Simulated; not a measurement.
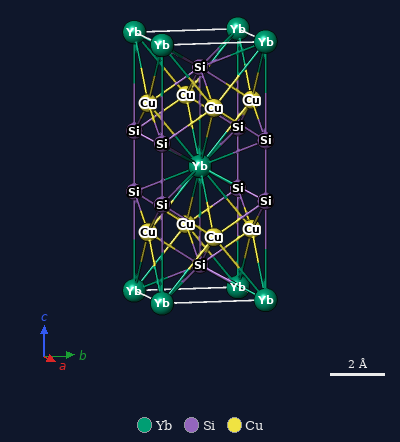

*The structure as given in the input (ball-and-stick view of the cell 2 times as large as that of the calculation, set on its symmetry axes, seen slightly off an axis).*

## YbCu2Si2: geometry relaxation (part 1 of 2)

System: YbCu2Si2 (I4/mmm, 5 atoms in the cell).
Method: DFT PBE, scalar-relativistic, plane waves, PAW, no spin polarisation.

The structure derives from a Materials Project entry.

## Input file
```yaml
crystal:
  lattice:
    - [-2.018301, 2.018301, 4.901601]
    - [2.018301, -2.018301, 4.901601]
    - [2.018301, 2.018301, -4.901601]
  atoms:
    - { symbol: Yb, position: [0.0, 0.0, 0.0] }
    - { symbol: Si, position: [0.6174888591, 0.6174888591, 0.0] }
    - { symbol: Si, position: [0.3825111409, 0.3825111409, 0.0] }
    - { symbol: Cu, position: [0.75, 0.25, 0.5] }
    - { symbol: Cu, position: [0.25, 0.75, 0.5] }
basis:
  ecutwfc: 420
  ecutrho_ratio: 4
kpoints:
  mp_grid: { grid: [14, 14, 14] }
hamiltonian:
  xc: pbe
scf:
  occupations: { method: gaussian, width: 0.05 }
output:
  forces: true
  stress: true
  eigenvalues: true
  populations: true
  efg:
    contact_densities: true
    quadrupole_moments_barn: { Cu: -0.22, Yb: 2.8 }
relax:
  f_tol: 0.01
  max_steps: 40
```

Hardware: 2 threads of Arm Neoverse N1, 98 GiB of memory available, shared host.

Run as:
```bash
dft run input.yaml --threads 2 --pin off --max-ram 5120MiB --backend cpu --events-out ev --progress --plain --runs-dir out
```

## What the program printed
```
Warning: output.stress: scf.convergence.dr2_threshold = 1e-7 eV (the SCF's general default) is looser than the 5e-10 eV advised for a printed stress (1e-10 eV for each atom of the cell: 5). What an SCF threshold leaves in a stress goes as its square root, and in the free energy as the threshold itself, and one threshold admits the most on a small cell: of the crystals measured, under no hybrid functional and no lock of the moments, on runs that ended without the residual-converged pass, on stresses that held no estimate of that error, the worst erred by over 100 MPa in a component at 1e-7 eV an atom and by under 5 at 1e-10. Every solve of this run answers to scf.convergence.dr2_threshold, and the tensor of one is reported: a single SCF on the reported geometry and on this run's grids (its basis.xc_grid and basis.ecutrho_ratio typed), with scf.convergence.dr2_threshold at 5e-10 eV or tighter, prints it and tightens no other solve. Else set scf.convergence.dr2_threshold to 5e-10 eV or tighter. The threshold is an SCF's pass mark: one that does not reach it within its budget of iterations ends unconverged, or closes short of it on a stop that the run arms, and scf.convergence.dr2_threshold's page says what that costs each kind of run
Yb: projections on atomic orbitals take those of the free atom [Kr 4d10] 4f14 5s2 5p6 5d0 6s2, of charge +0.00 (hamiltonian.pseudopotentials.projection_atoms); the dataset's partial waves leave at most 1.5e-4 of an orbital's norm unspanned inside its sphere
Yb: output.efg is read without spin–orbit coupling, which moves field gradients at and beside such atoms by some per cent and up to a factor of two; PAW files take it under magnetization.noncollinear and magnetization.spin_orbit
Engine: dft, aarch64-unknown-linux-gnu
Pseudopotentials: kind: paw
Pseudopotential: Yb, paw, valence charge 24, recommended cutoff 420 eV (normal), Yb.paw
Pseudopotential: Si, paw, valence charge 4, recommended cutoff 420 eV (normal), Si.paw
Pseudopotential: Cu, paw, valence charge 19, recommended cutoff 420 eV (normal), Cu.paw
Functional definition: PBE
  parameter kappa = 0.804
  parameter beta = 0.06672455060314922
  exchange = pbe_x(kappa = kappa, mu = beta*pi^2/3)
  correlation = pbe_c(beta = beta)
Crystal: 5 atoms, lattice volume = 79.867 Å³
Basis set: ecut = 420 eV, 1581 PW (Γ), exchange–correlation on 80×80×80 points (8 copies of the dense FFT grid, shifted against one another)
Bands: 42, of which v1, the nominal top of the filled ones, is band 35 counted from 1 (34 counted from 0)
Symmetry: 16 space group operations
Space group: I4/mmm (ITA 139), of the structure as read, at distance tolerance 4.3e-5 Å
k-points: 244 of 2744
Non-local potential: Yb, projectors of the file, l = 0: 3, l = 1: 2, l = 2: 2, l = 3: 3
Non-local potential: Si, projectors of the file, l = 0: 2, l = 1: 2, l = 2: 2
Non-local potential: Cu, projectors of the file, l = 0: 3, l = 1: 2, l = 2: 3, l = 3: 1
PAW form: soft (Blöchl's): semilocal exchange-correlation on the pseudo side does not see the compensation charge
PAW one-centre angular grid: Yb, 590 points (default); XC on 64 Gauss nodes
PAW one-centre angular grid: Si, 110 points (default); XC on 64 Gauss nodes
PAW one-centre angular grid: Cu, 590 points (default); XC on 64 Gauss nodes
Initial density: superposition of atomic densities (neutral atoms: chi_scale 0, normalization atom), corrected by the library's trained network
Initial wavefunctions: pseudopotential atomic-orbital guess
Functional: x = pbe(κ = 0.804, μ = 0.2195149727645171), c = pbe(β = 0.06672455060314922)
SCF iter   1: F=—  HF=-28319.441121 eV  |F-HF|=—  |Δ(HF+E_count)|=         —  Δρ=1.53e-2  dr2=1.93e-1  ethr=1.77e-3  ⟨swp⟩=6.2  Hψ=46325  notcnv=0  defer=36
preconditioner: auto → Kerker (q_TF=auto, 2.669 Å⁻¹)  [metal: Δε(μ)=0.005 eV  Ē_g=8.875 eV  σ=0.050 eV  W_gap=0.06  n_scr=32 (ndim 8)  ℏωp=30.0 eV  f_vac=0.000  D(μ)=2.44/eV (n_scr^D=14)]
SCF iter   2: F=—  HF=-28319.429194 eV  |F-HF|=—  |Δ(HF+E_count)|=   1.19e-2  Δρ=5.61e-3  dr2=3.10e-2  ethr=2.75e-4  ⟨swp⟩=2.0  Hψ=16707  notcnv=0  defer=399
SCF iter   3: F=—  HF=-28319.426459 eV  |F-HF|=—  |Δ(HF+E_count)|=   2.73e-3  Δρ=2.28e-3  dr2=6.50e-3  ethr=4.43e-5  ⟨swp⟩=1.8  Hψ=12118  notcnv=0  defer=407
SCF iter   4: F=—  HF=-28319.425759 eV  |F-HF|=—  |Δ(HF+E_count)|=   7.01e-4  Δρ=5.10e-4  dr2=2.01e-4  ethr=9.28e-6  ⟨swp⟩=2.1  Hψ=13944  notcnv=0  defer=407
SCF iter   5: F=—  HF=-28319.425888 eV  |F-HF|=—  |Δ(HF+E_count)|=   1.30e-4  Δρ=4.91e-4  dr2=1.30e-4  ethr=2.87e-7  ⟨swp⟩=2.0  Hψ=17722  notcnv=0  defer=407
SCF iter   6: F=—  HF=-28319.425843 eV  |F-HF|=—  |Δ(HF+E_count)|=   4.49e-5  Δρ=1.70e-4  dr2=2.33e-5  ethr=1.86e-7  ⟨swp⟩=2.5  Hψ=18992  notcnv=0  defer=407
SCF iter   7: F=—  HF=-28319.425844 eV  |F-HF|=—  |Δ(HF+E_count)|=   1.81e-7  Δρ=1.60e-4  dr2=1.98e-5  ethr=3.32e-8  ⟨swp⟩=2.2  Hψ=17565  notcnv=0  defer=407
SCF iter   8: F=—  HF=-28319.425840 eV  |F-HF|=—  |Δ(HF+E_count)|=   3.14e-6  Δρ=4.55e-5  dr2=1.45e-6  ethr=3.57e-9  ⟨swp⟩=9.9  Hψ=58854  notcnv=0
SCF iter   9: F=-28319.425839 eV  HF=-28319.425840 eV  |F-HF|=6.97e-7  |Δ(HF+E_count)|=   5.02e-7  Δρ=3.04e-5  dr2=7.96e-7  ethr=2.07e-9  ⟨swp⟩=6.2  Hψ=43376  notcnv=0
SCF 1 converged in 9 iterations: F = -28319.425839 eV  dr2 = 7.96e-7
  greatest PAW one-centre occupation: 1.000 electrons in one spin orbital (limit 2), on the Cu atom at site 4 (counted from 0), in its partial waves of l = 0
relax step   1: F+E_penalty+E_count = -28319.42583927 eV  Δ(F+E_penalty+E_count) = +0.000e0 eV  max|allowed force component| = 3.278e-1 eV/Å  Δτ_max = 0.0000 Å  (9 SCF iters, dr2 threshold 2.50e-6 eV, accepted)
Initial density: handed on by an earlier stage of this run
Initial wavefunctions: those handed on with the density
iter 1 solved again at ethr=1.06e-6 eV; its pass at ethr=3.10e-3 eV (dr2=7.41e-4 eV) is discarded
SCF iter   1: F=—  HF=-28319.430013 eV  |F-HF|=—  |Δ(HF+E_count)|=         —  Δρ=7.89e-4  dr2=7.62e-4  ethr=1.06e-6  ⟨swp⟩=2.0  Hψ=27820  notcnv=0  defer=477
preconditioner: auto → Kerker (q_TF=auto, 2.669 Å⁻¹)  [metal: Δε(μ)=0.004 eV  Ē_g=8.835 eV  σ=0.050 eV  W_gap=0.05  n_scr=32 (ndim 8)  ℏωp=30.0 eV  f_vac=0.000  D(μ)=2.88/eV (n_scr^D=30)]
SCF iter   2: F=—  HF=-28319.429887 eV  |F-HF|=—  |Δ(HF+E_count)|=   1.25e-4  Δρ=4.08e-4  dr2=3.18e-4  ethr=1.06e-6  ⟨swp⟩=1.1  Hψ=9801  notcnv=0  defer=477
SCF iter   3: F=—  HF=-28319.429812 eV  |F-HF|=—  |Δ(HF+E_count)|=   7.50e-5  Δρ=2.72e-4  dr2=4.25e-5  ethr=4.54e-7  ⟨swp⟩=2.0  Hψ=14018  notcnv=0  defer=477
iter 4 did not close the SCF: its close was put off for the readings that it lacked (scf_convergence_deferred on its scf_iter line)
SCF iter   4: F=-28319.429792 eV  HF=-28319.429798 eV  |F-HF|=5.70e-6  |Δ(HF+E_count)|=   1.42e-5  Δρ=7.76e-5  dr2=6.41e-6  ethr=6.08e-8  ⟨swp⟩=2.1  Hψ=16020  notcnv=0  defer=477
iter 5 did not close the SCF: its close was put off for the readings that it lacked (scf_convergence_deferred on its scf_iter line)
SCF iter   5: F=-28319.429796 eV  HF=-28319.429797 eV  |F-HF|=1.04e-6  |Δ(HF+E_count)|=   1.00e-6  Δρ=2.69e-5  dr2=1.14e-6  ethr=9.15e-9  ⟨swp⟩=2.3  Hψ=16242  notcnv=0  defer=477
SCF iter   6: F=-28319.429797 eV  HF=-28319.429797 eV  |F-HF|=7.10e-8  |Δ(HF+E_count)|=   1.23e-7  Δρ=5.08e-6  dr2=5.50e-8  ethr=1.63e-9  ⟨swp⟩=9.0  Hψ=49115  notcnv=0
SCF 2 converged in 6 iterations: F = -28319.429797 eV  dr2 = 5.50e-8
relax step   2: F+E_penalty+E_count = -28319.42979686 eV  Δ(F+E_penalty+E_count) = -3.958e-3 eV  max|allowed force component| = 1.555e-1 eV/Å  Δτ_max = 0.0082 Å  (6 SCF iters, dr2 threshold 6.71e-6 eV, accepted)
SCF iter   1: F=—  HF=-28319.431193 eV  |F-HF|=—  |Δ(HF+E_count)|=         —  Δρ=7.37e-4  dr2=6.77e-4  ethr=9.82e-6  ⟨swp⟩=2.1  Hψ=20990  notcnv=0  defer=475
preconditioner: auto → Kerker (q_TF=auto, 2.669 Å⁻¹)  [metal: Δε(μ)=0.006 eV  Ē_g=8.837 eV  σ=0.050 eV  W_gap=0.07  n_scr=32 (ndim 8)  ℏωp=30.0 eV  f_vac=0.000  D(μ)=2.89/eV (n_scr^D=30)]
SCF iter   2: F=—  HF=-28319.431081 eV  |F-HF|=—  |Δ(HF+E_count)|=   1.12e-4  Δρ=3.72e-4  dr2=2.76e-4  ethr=9.67e-7  ⟨swp⟩=1.0  Hψ=12200  notcnv=0  defer=475
SCF iter   3: F=—  HF=-28319.431016 eV  |F-HF|=—  |Δ(HF+E_count)|=   6.50e-5  Δρ=2.75e-4  dr2=4.44e-5  ethr=3.94e-7  ⟨swp⟩=2.0  Hψ=14027  notcnv=0  defer=475
SCF iter   4: F=—  HF=-28319.431001 eV  |F-HF|=—  |Δ(HF+E_count)|=   1.47e-5  Δρ=7.14e-5  dr2=6.36e-6  ethr=6.34e-8  ⟨swp⟩=2.0  Hψ=15666  notcnv=0  defer=475
iter 5 did not close the SCF: its close was put off for the readings that it lacked (scf_convergence_deferred on its scf_iter line)
SCF iter   5: F=-28319.430999 eV  HF=-28319.431000 eV  |F-HF|=1.05e-6  |Δ(HF+E_count)|=   1.11e-6  Δρ=2.84e-5  dr2=1.13e-6  ethr=9.08e-9  ⟨swp⟩=2.1  Hψ=16570  notcnv=0  defer=475
SCF iter   6: F=-28319.431000 eV  HF=-28319.431000 eV  |F-HF|=9.58e-8  |Δ(HF+E_count)|=   1.12e-7  Δρ=6.10e-6  dr2=5.99e-8  ethr=1.62e-9  ⟨swp⟩=9.6  Hψ=53867  notcnv=0
SCF 3 converged in 6 iterations: F = -28319.431000 eV  dr2 = 5.99e-8
relax step   3: F+E_penalty+E_count = -28319.43099981 eV  Δ(F+E_penalty+E_count) = -1.203e-3 eV  max|allowed force component| = 8.027e-5 eV/Å  Δτ_max = 0.0078 Å  (6 SCF iters, dr2 threshold 1.51e-6 eV, accepted)
iter 1 solved again at ethr=8.88e-11 eV; its pass at ethr=3.10e-3 eV (dr2=6.21e-8 eV) is discarded
SCF iter   1: F=—  HF=-28319.431000 eV  |F-HF|=—  |Δ(HF+E_count)|=         —  Δρ=6.27e-6  dr2=6.23e-8  ethr=8.88e-11  ⟨swp⟩=1.0  Hψ=26354  notcnv=0
preconditioner: auto → Kerker (q_TF=auto, 2.669 Å⁻¹)  [metal: Δε(μ)=0.004 eV  Ē_g=8.835 eV  σ=0.050 eV  W_gap=0.05  n_scr=32 (ndim 8)  ℏωp=30.0 eV  f_vac=0.000  D(μ)=2.90/eV (n_scr^D=30)]
iter 2 did not close the SCF: its close was put off for the readings that it lacked (scf_convergence_deferred on its scf_iter line)
SCF iter   2: F=-28319.431000 eV  HF=-28319.431000 eV  |F-HF|=1.80e-8  |Δ(HF+E_count)|=   4.15e-7  Δρ=5.83e-6  dr2=2.80e-8  ethr=8.88e-11  ⟨swp⟩=2.0  Hψ=13353  notcnv=0
iter 3 did not close the SCF: its close was put off for the readings that it lacked (scf_convergence_deferred on its scf_iter line)
SCF iter   3: F=-28319.431000 eV  HF=-28319.431000 eV  |F-HF|=9.12e-9  |Δ(HF+E_count)|=   4.23e-9  Δρ=3.25e-6  dr2=9.89e-9  ethr=4.00e-11  ⟨swp⟩=2.5  Hψ=15512  notcnv=0
iter 4 did not close the SCF: its close was put off for the readings that it lacked (scf_convergence_deferred on its scf_iter line)
SCF iter   4: F=-28319.431000 eV  HF=-28319.431000 eV  |F-HF|=1.31e-9  |Δ(HF+E_count)|=   2.27e-9  Δρ=1.21e-6  dr2=2.11e-9  ethr=1.41e-11  ⟨swp⟩=2.3  Hψ=16921  notcnv=0
iter 5 did not close the SCF: its close was put off for the readings that it lacked (scf_convergence_deferred on its scf_iter line)
SCF iter   5: F=-28319.431000 eV  HF=-28319.431000 eV  |F-HF|=9.64e-10  |Δ(HF+E_count)|=  1.46e-10  Δρ=9.83e-7  dr2=1.26e-9  ethr=3.02e-12  ⟨swp⟩=2.3  Hψ=17746  notcnv=0
SCF iter   6: F=-28319.431000 eV  HF=-28319.431000 eV  |F-HF|=3.64e-10  |Δ(HF+E_count)|=  1.09e-10  Δρ=5.47e-7  dr2=3.22e-10  ethr=1.81e-12  ⟨swp⟩=2.4  Hψ=31281  notcnv=0
SCF 4 converged in 6 iterations: F = -28319.431000 eV  dr2 = 3.22e-10
relax step   4: F+E_penalty+E_count = -28319.43099990 eV  Δ(F+E_penalty+E_count) = -8.840e-8 eV  max|allowed force component| = 8.850e-5 eV/Å  Δτ_max = 0.0000 Å  (6 SCF iters, accepted)
```

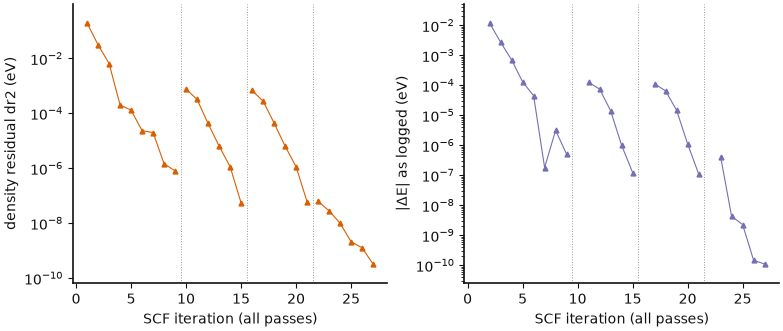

*Convergence of the self-consistent field: density residual dr2 and size of the energy change against the SCF iteration. The dotted lines part the SCF passes of the relaxation: geometry steps, rejected trials and re-solves on a re-selected basis.*

The passes take 9, 6, 6 and 6 iterations.

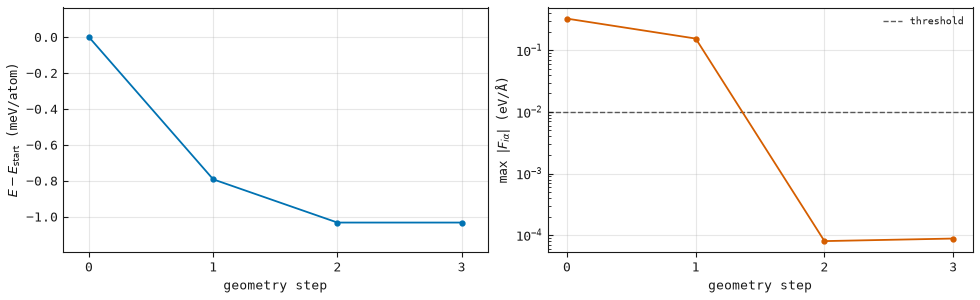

*Progress of the relaxation, step by step (the first geometry is step 0 here and step 1 in the log).*

The PBE relaxation behind this (5 atoms in its input) took 3.5 min of wall time on 2 threads of Arm Neoverse N1. The machine was shared, so the time is rough. The program was a development build.
